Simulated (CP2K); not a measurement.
# CS (carbon monosulfide) at PBE/cc-pVTZ

What is the vertical ionisation energy of CS (carbon monosulfide) at PBE/cc-pVTZ? 

The results are computed with CP2K 2026.2.

5 further runs of the same task are left out: 5 that didn't finish.

**What was measured.**

NIST CCCBDB quotes, for the gas: dipole moment 1.98 D.

The runs below are set against these values where they give the same quantity.

**1. The molecule**

CS has 2 atoms, charge 0, and is taken as a singlet. SMILES: `[C-]#[S+]`. Geometry: the measured bond length.

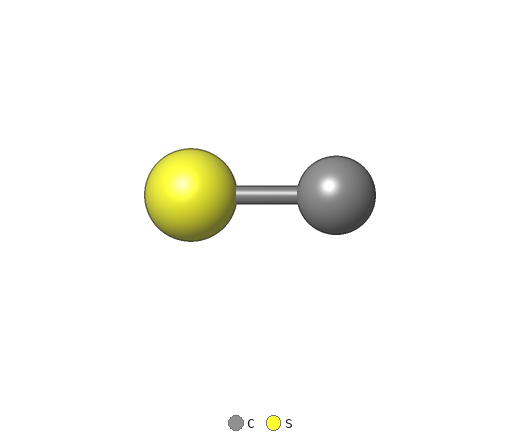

Viewed from a chosen angle; carbon grey, sulfur yellow.

**2. The energy at PBE/cc-pVTZ**

molecule.xyz reads:

```xyz
2

C      0.000000     0.000000     0.000000
S      0.000000     0.000000     1.534941
```

gas.inp reads:

```
&GLOBAL
 PROJECT_NAME gas
 RUN_TYPE ENERGY
 PRINT_LEVEL MEDIUM
&END
&FORCE_EVAL
 METHOD QUICKSTEP
 &DFT
  BASIS_SET_FILE_NAME ./cc_pvtz.basis
  POTENTIAL_FILE_NAME POTENTIAL
  &QS
   METHOD GAPW
   EPS_DEFAULT 1.0E-10
  &END
  # real-space grids
  &MGRID
   CUTOFF 280
   REL_CUTOFF 50
   NGRIDS 4
  &END
  &POISSON
   PERIODIC NONE
   POISSON_SOLVER MULTIPOLE
  &END
  &SCF
   SCF_GUESS ATOMIC
   EPS_SCF 1.0E-07
   MAX_SCF 150
   ADDED_MOS 10
   &DIAGONALIZATION
    ALGORITHM STANDARD
   &END
   &MIXING
    METHOD BROYDEN_MIXING
    ALPHA 0.3
    NBUFFER 4
   &END
  &END
  # exchange and correlation
  &XC
   &XC_FUNCTIONAL
    &GGA_X_PBE
    &END
    &GGA_C_PBE
    &END
   &END
  &END
  &PRINT
   &MOMENTS
    PERIODIC F
    REFERENCE COM
    MAX_MOMENT 1
   &END
   &MO ON
    ENERGIES T
    OCCUPATION_NUMBERS T
    NDIGITS 6
    &EACH
     QS_SCF 0
    &END
    ADD_LAST NUMERIC
   &END
   &LOWDIN ON
   &END
   &HIRSHFELD OFF
   &END
  &END
 &END
 &SUBSYS
  # box in angstrom
  &CELL
   ABC 7 7 8.5
   PERIODIC NONE
  &END
  &TOPOLOGY
   COORD_FILE_NAME molecule.xyz
   COORD_FILE_FORMAT XYZ
   &CENTER_COORDINATES
   &END
  &END
  &KIND C
   BASIS_SET cc-pVTZ
   POTENTIAL ALL
   LEBEDEV_GRID 194
   RADIAL_GRID 100
  &END
  &KIND S
   BASIS_SET cc-pVTZ
   POTENTIAL ALL
   LEBEDEV_GRID 194
   RADIAL_GRID 100
  &END
 &END
&END
```

The run is started by

```bash
OMP_NUM_THREADS=1 cp2k.psmp -i gas.inp -o gas.out
```

Output:

```text
CP2K| version string:                                       CP2K version 2026.2
[...]
 GLOBAL| Method name                                                        CP2K
[...]
 GLOBAL| Run type                                                         ENERGY
[...]
 DFT| Spin restricted Kohn-Sham (RKS) calculation                            RKS
 DFT| Multiplicity                                                             1
[...]
 DFT| Charge                                                                   0
[...]
 FUNCTIONAL| GGA_X_PBE:
[...]
 FUNCTIONAL| GGA_C_PBE:
[...]
 QS| Method:                                                                GAPW
[...]
 QS| Density cutoff [a.u.]:                                                140.0
[...]
 QS| Relative density cutoff [a.u.]:                                        25.0
[...]
                             - Atoms:                                          2
[...]
                             - Spherical basis functions:                     64
[...]
 Number of electrons:                                                         22
[...]
     1 NoMix/Diag. 0.30E+00    0.5     0.97571246      -436.2080454944 -4.36E+02
[...]
    31 Broy./Diag. 0.30E+00    0.5     0.00000005      -436.0224630544  9.11E-08
  *** SCF run converged in    31 steps ***
[...]
  Overlap energy of the core charge distribution:               0.00000357317980
  Self energy of the core charge distribution:               -201.05623874789126
  Core Hamiltonian energy:                                   -235.95496655940877
  Hartree energy:                                              35.42143026186834
  Exchange-correlation energy:                                 -5.18928934070234
[...]
                     Mulliken Population Analysis
 #  Atom  Element  Kind  Atomic population                           Net charge
       1     C        1          6.162671                             -0.162671
       2     S        2         15.837329                              0.162671
 # Total charge                             22.000000                 -0.000000
[...]
  Dipole moment [Debye]
    X=  0.5429163E-10 Y=  0.5426676E-10 Z=  0.1937357E+01  Total=      1.9373567
 ENERGY| Total FORCE_EVAL ( QS ) energy [hartree]           -436.022463054441118
[...]
```

It took 17 s on 1 thread of Arm Neoverse V1, shared host; peak memory 0.41 GiB.

**3. The doublet cation at the same level**

calc.inp reads:

```
&GLOBAL
  PROJECT_NAME calc
  RUN_TYPE ENERGY
  PRINT_LEVEL MEDIUM
&END GLOBAL

&FORCE_EVAL
  METHOD QUICKSTEP
  &DFT
    BASIS_SET_FILE_NAME ./cc_pvtz.basis
    POTENTIAL_FILE_NAME POTENTIAL
    CHARGE 1
    MULTIPLICITY 2
    UNRESTRICTED_KOHN_SHAM T
    &QS
      METHOD GAPW
      EPS_DEFAULT 1.0E-10
    &END QS
    &MGRID
      CUTOFF 280
      REL_CUTOFF 50
      NGRIDS 4
    &END MGRID
    &POISSON
      PERIODIC NONE
      POISSON_SOLVER MULTIPOLE
    &END POISSON
    &SCF
      SCF_GUESS ATOMIC
      EPS_SCF 1.0E-06
      MAX_SCF 40
      &OT
        MINIMIZER DIIS
        PRECONDITIONER FULL_ALL
      &END OT
      &OUTER_SCF
        EPS_SCF 1.0E-06
        MAX_SCF 5
      &END OUTER_SCF
    &END SCF
    &XC
      &XC_FUNCTIONAL
        &GGA_X_PBE
        &END GGA_X_PBE
        &GGA_C_PBE
        &END GGA_C_PBE
      &END XC_FUNCTIONAL
    &END XC
    &PRINT
      &MOMENTS
        PERIODIC F
        REFERENCE COM
        MAX_MOMENT 1
      &END MOMENTS
      &MO_CUBES
        NLUMO 1
        NHOMO -1
        WRITE_CUBE F
      &END MO_CUBES
      &LOWDIN ON
      &END LOWDIN
      &HIRSHFELD OFF
      &END HIRSHFELD
    &END PRINT
  &END DFT
  &SUBSYS
    &CELL
      ABC 7 7 8.5
      PERIODIC NONE
    &END CELL
    &COORD
      UNIT bohr
      C      0.0000000     0.0000000     0.0000000
      S      0.0000000     0.0000000     2.9006181
    &END COORD
    &TOPOLOGY
      &CENTER_COORDINATES
      &END CENTER_COORDINATES
    &END TOPOLOGY
    &KIND C
      BASIS_SET cc-pVTZ
      POTENTIAL ALL
      LEBEDEV_GRID 194
      RADIAL_GRID 100
    &END KIND
    &KIND S
      BASIS_SET cc-pVTZ
      POTENTIAL ALL
      LEBEDEV_GRID 194
      RADIAL_GRID 100
    &END KIND
  &END SUBSYS
&END FORCE_EVAL
```

The run is started by

```bash
OMP_NUM_THREADS=1 cp2k.psmp -i calc.inp -o calc.out
```

Output:

```text
CP2K| version string:                                       CP2K version 2026.2
[...]
 GLOBAL| Method name                                                        CP2K
[...]
 GLOBAL| Run type                                                         ENERGY
[...]
 DFT| Spin unrestricted (spin-polarized) Kohn-Sham calculation               UKS
 DFT| Multiplicity                                                             2
[...]
 DFT| Charge                                                                   1
[...]
 FUNCTIONAL| GGA_X_PBE:
[...]
 FUNCTIONAL| GGA_C_PBE:
[...]
 QS| Method:                                                                GAPW
[...]
 QS| Density cutoff [a.u.]:                                                140.0
[...]
 QS| Relative density cutoff [a.u.]:                                        25.0
[...]
                             - Atoms:                                          2
[...]
                             - Spherical basis functions:                     64
[...]
 Number of electrons:                                                         11
[...]
     1 OT DIIS     0.15E+00    0.9     0.30969499      -408.1093915643 -4.08E+02
[...]
    17 OT DIIS     0.15E+00    1.0     0.00000047      -435.6099820505 -6.97E-10
  *** SCF run converged in    17 steps ***
[...]
  Overlap energy of the core charge distribution:               0.00000357318055
  Self energy of the core charge distribution:               -201.05623874789126
  Core Hamiltonian energy:                                   -236.25923510432651
  Hartree energy:                                              35.88857448610277
  Exchange-correlation energy:                                 -4.88750513449452
[...]
                     Mulliken Population Analysis
 #  Atom  Element  Kind  Atomic population (alpha,beta) Net charge  Spin moment
       1     C        1         3.354786     2.300986     0.344228     1.053799
       2     S        2         7.645214     7.699014     0.655772    -0.053799
 # Total charge and spin       11.000000    10.000000     1.000000     1.000000
[...]
  Dipole moment [Debye]
    X= -0.8389581E-05 Y= -0.4762503E-05 Z= -0.5921174E+00  Total=      0.5921174
[...]
 HOMO - LUMO gap [eV] :    2.081853
 ENERGY| Total FORCE_EVAL ( QS ) energy [hartree]           -435.609982050502936
[...]
```

Wall time 58 s (1 thread of Arm Neoverse V1, shared host); peak memory 0.37 GiB.

**4. Outcome**

Level: PBE/cc-pVTZ.

| quantity | value |
| --- | --- |
| singlet CS: total energy | -436.02246 Eh |
| singlet CS: dipole moment | 1.94 D |
| singlet CS: HOMO energy | -7.21 eV |
| singlet CS: LUMO energy | -3.20 eV |
| singlet CS: HOMO–LUMO gap | 4.01 eV |
| doublet cation: total energy | -435.60998 Eh |
| doublet cation: HOMO energy (highest over α and β) | -16.99 eV |
| doublet cation: LUMO energy (lowest over α and β) | -14.91 eV |
| doublet cation: ⟨S²⟩ | 0.783 |
| vertical ionisation energy (to the doublet cation) | 11.224 eV |

What this shows: Removing an electron at fixed nuclei costs 11.22 eV (259 kcal/mol). −ε(HOMO) before ionisation, 7.21 eV, is 4.02 eV below this ionisation energy. At PBE/cc-pVTZ: Experiment gives 1.98 D for the dipole moment (NIST CCCBDB), so the computed value is 0.04 D (2.2 %) too low.
